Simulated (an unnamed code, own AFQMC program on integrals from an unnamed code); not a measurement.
**Si₂H₄ (triplet): quantum Monte Carlo beside coupled cluster at distance Si1–H5 along a hydrogen transfer = 1.614 Å, cc-pVTZ**

Aim: compute Si₂H₄ (triplet) with auxiliary-field quantum Monte Carlo on the same integrals as coupled cluster, and set the energies side by side.

Computed with the unnamed code, Gaussian basis, and an in-house AFQMC program on its integrals; all values are calculated. Level: cc-pVTZ, frozen cores.

The runs, in order: CCSD(T) on UHF; CCSD(T) on UHF; PBE (unrestricted); CCSD(T) on UHF; r2SCAN (unrestricted); PBE0 (unrestricted); B3LYP (unrestricted); wB97M-V (unrestricted); B2PLYP (unrestricted); Phaseless AFQMC, CISD trial on UHF; Phaseless AFQMC, single-determinant trial on UHF.

### 1 The system

The geometry derives from fragments relaxed apart (PBE0/def2-TZVP) and kept rigid, so it is no stationary point. A hydrogen atom is moved between rigid fragments.

6 atoms, charge 0, spin multiplicity 3.

Atoms are counted from 1 here; the program's logs count them from 0.

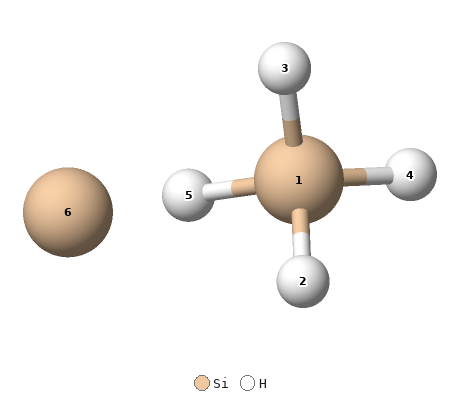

The structure; silicon light orange, hydrogen white; atoms are numbered from 1 in the order of the file.

Geometry (Å):

```
atom    x (Å)    y (Å)    z (Å)
 Si1  -1.5785   0.0000   0.0000
  H2  -2.0734   1.3997   0.0000
  H3  -2.0734  -0.6999   1.2122
  H4  -2.0734  -0.6999  -1.2122
  H5   0.0355   0.0000   0.0000
 Si6   1.8005   0.0000   0.0000
```

### 2 CCSD(T) on UHF

File in.yaml:

```yaml
crystal:
  periodic: [false, false, false]
  atoms:
    - {symbol: Si, position_ang: [-1.578521, 0.000000, 0.000000]}
    - {symbol: H, position_ang: [-2.073393, 1.399708, 0.000000]}
    - {symbol: H, position_ang: [-2.073392, -0.699854, 1.212183]}
    - {symbol: H, position_ang: [-2.073393, -0.699854, -1.212182]}
    - {symbol: H, position_ang: [0.035479, 0.000000, 0.000000]}
    - {symbol: Si, position_ang: [1.800479, 0.000000, 0.000000]}
basis:
  gaussian: {orbitals: cc-pVTZ}
magnetization: {spin_polarized: true, initial_magnetization: 2}
correlation: {method: ccsd_t, electrons: outside_noble_gas, hamiltonian_folder: ham}
```

On the command line:

```sh
$ dft run in.yaml --threads 1 --pin off --events-out ev --progress --plain --max-ram 16896MiB --backend cuda --devices 0, --max-vram 18GiB
```

The program printed, shortened:

```text
Functional definition: HF
  name "HF"
  cite "Fock, Z. Phys. 61, 126 (1930) doi:10.1007/BF01340294"
  parent pbe
[...]
715 factors; integrals over basis functions are off by at most 9.5e-4 eV
[...]
mean field -15785.50309661 eV, -580.1065390020 hartree, gradient 2.9e-6 eV, S^2 2.033812; 3 other end points of the search recorded, 0 dependent functions left out
determinant -15785.50309661 eV, -580.1065390020 hartree, with singles and doubles -15792.66122888 eV, -580.3695955109 hartree
determinant -15784.31876286 eV, -580.0630155394 hartree, with singles and doubles -15791.65592600 eV, -580.3326513118 hartree
10 core orbitals not correlated: weight in the atoms' cores, before any rotation towards them, 1.000 or more for the frozen orbitals, at most 0.000 for the correlated occupied ones
reference -15785.50309661 eV, -580.1065390020 hartree; 7, 5 occupied and 107, 109 virtual orbitals, 715 factors
second order -5.72550570 eV of doubles, -0.00000000 eV of singles
cycle   1  -6.97413541 eV  change   -5.1e-1 eV  update   2.5e-2
[...]
cycle   9  -6.98868931 eV  change    1.1e-5 eV  update   1.4e-5
perturbative correction -0.23106123 eV, -0.0084913436 hartree
Total energy: -15792.72284715 eV, -580.3718599408 hartree
```

Run time: 3.4 s. Hardware: 1 × NVIDIA H100 80GB HBM3 with 1 thread of AMD EPYC 7R13 (Zen 3), shared host; peak host memory 1.9 GiB.

From the report: ⟨S²⟩ of the determinant 2.034 (pure triplet: 2.00); correlation -7.2198 eV; T1 0.020; largest double amplitude 0.07.

This run also writes the integrals to the folder ham.

### 3 CCSD(T) on UHF

Changes to in.yaml since step 2:

```diff
@@ -10,4 +10,4 @@
 basis:
-  gaussian: {orbitals: cc-pVTZ}
+  gaussian: {orbitals: def2-TZVPP}
 magnetization: {spin_polarized: true, initial_magnetization: 2}
-correlation: {method: ccsd_t, electrons: outside_noble_gas, hamiltonian_folder: ham}
+correlation: {method: ccsd_t, electrons: outside_noble_gas}
```

The command is unchanged.

The program printed, shortened:

```text
Functional definition: HF
  name "HF"
  cite "Fock, Z. Phys. 61, 126 (1930) doi:10.1007/BF01340294"
  parent pbe
[...]
793 factors; integrals over basis functions are off by at most 9.5e-4 eV
[...]
mean field -15785.29561127 eV, -580.0989140565 hartree, gradient 2.2e-6 eV, S^2 2.035232; 4 other end points of the search recorded, 0 dependent functions left out
determinant -15785.29561127 eV, -580.0989140565 hartree, with singles and doubles -15792.46994934 eV, -580.3625661177 hartree
determinant -15784.10392826 eV, -580.0551205135 hartree, with singles and doubles -15791.45694543 eV, -580.3253389106 hartree
10 core orbitals not correlated: weight in the atoms' cores, before any rotation towards them, 1.000 or more for the frozen orbitals, at most 0.000 for the correlated occupied ones
reference -15785.29561127 eV, -580.0989140565 hartree; 7, 5 occupied and 123, 125 virtual orbitals, 793 factors
second order -5.73629188 eV of doubles, -0.00000000 eV of singles
cycle   1  -6.98699540 eV  change   -5.2e-1 eV  update   2.5e-2
[...]
cycle  10  -7.00478046 eV  change    6.2e-7 eV  update   5.4e-6
perturbative correction -0.23301161 eV, -0.0085630189 hartree
Total energy: -15792.53340335 eV, -580.3648980093 hartree
```

It took 3 s on 1 × NVIDIA H100 80GB HBM3 with 1 thread of AMD EPYC 7R13 (Zen 3), shared host; peak host memory 1.9 GiB.

From the report: ⟨S²⟩ of the determinant 2.035 (pure triplet: 2.00); correlation -7.2378 eV; T1 0.020; largest double amplitude 0.06.

### 4 PBE (unrestricted)

Changes to in.yaml since step 3:

```diff
@@ -10,4 +10,5 @@
 basis:
-  gaussian: {orbitals: def2-TZVPP}
+  gaussian: {orbitals: cc-pVTZ}
 magnetization: {spin_polarized: true, initial_magnetization: 2}
-correlation: {method: ccsd_t, electrons: outside_noble_gas}
+hamiltonian: {xc: {name: PBE}}
+output: {orbitals: {seedname: orbitals}}
```

On the command line:

```sh
$ dft run in.yaml --threads 1 --pin off --events-out ev --progress --plain --max-ram 5632MiB --backend cpu
```

The program printed:

```text
Functional definition: PBE
  name "PBE"
  cite "Perdew, Burke & Ernzerhof, Phys. Rev. Lett. 77, 3865 (1996) doi:10.1103/PhysRevLett.77.3865"
  parent pbe
  parameter kappa = 0.804
  parameter beta = 0.06672455060314922
  exchange = pbe_x(kappa = kappa, mu = beta*pi^2/3)
  correlation = pbe_c(beta = beta)
790 factors; their error is unknown
mean field evaluation 1: about -15806.1905 eV, gradient 1.3e1 eV
mean field evaluation 2: about -15804.1981 eV, gradient 2.1e1 eV
mean field evaluation 4: about -15808.7826 eV, gradient 1.8e0 eV
mean field evaluation 8: about -15808.7713 eV, gradient 1.3e-1 eV
mean field evaluation 16: about -15808.7714 eV, gradient 6.4e-5 eV
mean field evaluation 32: about -15808.6479 eV, gradient 3.1e0 eV
mean field -15808.77136556 eV, -580.9616321144 hartree, gradient 1.4e-5 eV, S^2 2.006270; 5 other end points of the search recorded, 0 dependent functions left out
reference -15808.77140649 eV, -580.9616336184 hartree; 17, 15 occupied and 107, 109 virtual orbitals, 790 factors
Total energy: -15808.77140649 eV, -580.9616336184 hartree
```

It took 7 s on 1 thread of AMD EPYC 7R13 (Zen 3), shared host; peak memory 1.9 GiB.

From the report: ⟨S²⟩ of the determinant 2.006 (pure triplet: 2.00).

### 5 CCSD(T) on UHF

Changes to in.yaml since step 4:

```diff
@@ -10,5 +10,4 @@
 basis:
-  gaussian: {orbitals: cc-pVTZ}
+  gaussian: {orbitals: "def2-QZVPP.json"}
 magnetization: {spin_polarized: true, initial_magnetization: 2}
-hamiltonian: {xc: {name: PBE}}
-output: {orbitals: {seedname: orbitals}}
+correlation: {method: ccsd_t, electrons: outside_noble_gas}
```

On the command line:

```sh
$ dft run in.yaml --threads 1 --pin off --events-out ev --progress --plain --max-ram 16896MiB --backend cuda --devices 0, --max-vram 18GiB
```

The program printed, shortened:

```text
Functional definition: HF
  name "HF"
  cite "Fock, Z. Phys. 61, 126 (1930) doi:10.1007/BF01340294"
  parent pbe
[...]
1510 factors; integrals over basis functions are off by at most 9.7e-4 eV
[...]
mean field -15785.77111417 eV, -580.1163884659 hartree, gradient 2.6e-6 eV, S^2 2.035717; 4 other end points of the search recorded, 0 dependent functions left out
determinant -15785.77111417 eV, -580.1163884659 hartree, with singles and doubles -15793.35413910 eV, -580.3950594920 hartree
determinant -15784.57878070 eV, -580.0725710188 hartree, with singles and doubles -15792.34768025 eV, -580.3580728116 hartree
10 core orbitals not correlated: weight in the atoms' cores, before any rotation towards them, 1.000 or more for the frozen orbitals, at most 0.000 for the correlated occupied ones
reference -15785.77111417 eV, -580.1163884659 hartree; 7, 5 occupied and 243, 245 virtual orbitals, 1510 factors
second order -6.13074004 eV of doubles, -0.00000000 eV of singles
cycle   1  -7.25967493 eV  change   -6.7e-1 eV  update   3.0e-2
[...]
cycle  10  -7.29085040 eV  change    4.8e-7 eV  update   7.0e-6
perturbative correction -0.26295139 eV, -0.0096632854 hartree
Total energy: -15793.32491596 eV, -580.3939855615 hartree
```

It took 8 s on 1 × NVIDIA H100 80GB HBM3 with 1 thread of AMD EPYC 7R13 (Zen 3), shared host; peak host memory 1.9 GiB.

From the report: ⟨S²⟩ of the determinant 2.036 (pure triplet: 2.00); correlation -7.5538 eV; T1 0.021; largest double amplitude 0.06.

### 6 r2SCAN (unrestricted)

Changes to in.yaml since step 5:

```diff
@@ -10,4 +10,4 @@
 basis:
-  gaussian: {orbitals: "def2-QZVPP.json"}
+  gaussian: {orbitals: cc-pVTZ}
 magnetization: {spin_polarized: true, initial_magnetization: 2}
-correlation: {method: ccsd_t, electrons: outside_noble_gas}
+hamiltonian: {xc: {name: r2SCAN}}
```

On the command line:

```sh
$ dft run in.yaml --threads 1 --pin off --events-out ev --progress --plain --max-ram 5632MiB --backend cpu
```

The program printed, shortened:

```text
Functional definition: r2SCAN
  name "r2SCAN"
  cite "Furness, Kaplan, Ning, Perdew & Sun, J. Phys. Chem. Lett. 11, 8208 (2020) doi:10.1021/acs.jpclett.0c02405"
  cite "Furness, Kaplan, Ning, Perdew & Sun, J. Phys. Chem. Lett. 11, 9248 (2020) doi:10.1021/acs.jpclett.0c03077"
  parent r2scan
[...]
790 factors; their error is unknown
[...]
mean field -15815.61511253 eV, -581.2131351764 hartree, gradient 4.7e-5 eV, S^2 2.013922; 3 other end points of the search recorded, 0 dependent functions left out
reference -15815.61512628 eV, -581.2131356818 hartree; 17, 15 occupied and 107, 109 virtual orbitals, 790 factors
Total energy: -15815.61512628 eV, -581.2131356818 hartree
```

Run time: 9 s. Hardware: 1 thread of AMD EPYC 7R13 (Zen 3), shared host; peak memory 1.9 GiB.

From the report: ⟨S²⟩ of the determinant 2.014 (pure triplet: 2.00).

### 7 PBE0 (unrestricted)

Changes to in.yaml since step 6:

```diff
@@ -12,2 +12,3 @@
 magnetization: {spin_polarized: true, initial_magnetization: 2}
-hamiltonian: {xc: {name: r2SCAN}}
+hamiltonian: {xc: {name: PBE0}}
+output: {orbitals: {seedname: orbitals}}
```

The command is unchanged.

The program printed:

```text
Functional definition: PBE0
  name "PBE0"
  cite "Adamo & Barone, J. Chem. Phys. 110, 6158 (1999) doi:10.1063/1.478522"
  cite "Perdew, Burke & Ernzerhof, Phys. Rev. Lett. 77, 3865 (1996) doi:10.1103/PhysRevLett.77.3865"
  parent pbe
  parameter a = 0.25
  parameter kappa = 0.804
  parameter beta = 0.06672455060314922
  exchange = (1 - a)*pbe_x(kappa = kappa, mu = beta*pi^2/3) + a*exact_x
  correlation = pbe_c(beta = beta)
808 factors; their error is unknown
mean field evaluation 1: about -15809.9773 eV, gradient 6.1e0 eV
mean field evaluation 2: about -15810.2105 eV, gradient 3.1e0 eV
mean field evaluation 4: about -15810.3098 eV, gradient 2.3e-1 eV
mean field evaluation 8: about -15810.3770 eV, gradient 2.7e-2 eV
mean field evaluation 16: about -15810.3770 eV, gradient 8.3e-5 eV
mean field -15810.37700142 eV, -581.0206381439 hartree, gradient 4.1e-5 eV, S^2 2.008538; 2 other end points of the search recorded, 0 dependent functions left out
reference -15810.37703231 eV, -581.0206392790 hartree; 17, 15 occupied and 107, 109 virtual orbitals, 808 factors
Total energy: -15810.37703231 eV, -581.0206392790 hartree
```

Wall time 4 s (1 thread of AMD EPYC 7R13 (Zen 3), shared host); peak memory 2.1 GiB.

From the report: ⟨S²⟩ of the determinant 2.009 (pure triplet: 2.00).

(Continued in part 2 of 2.)
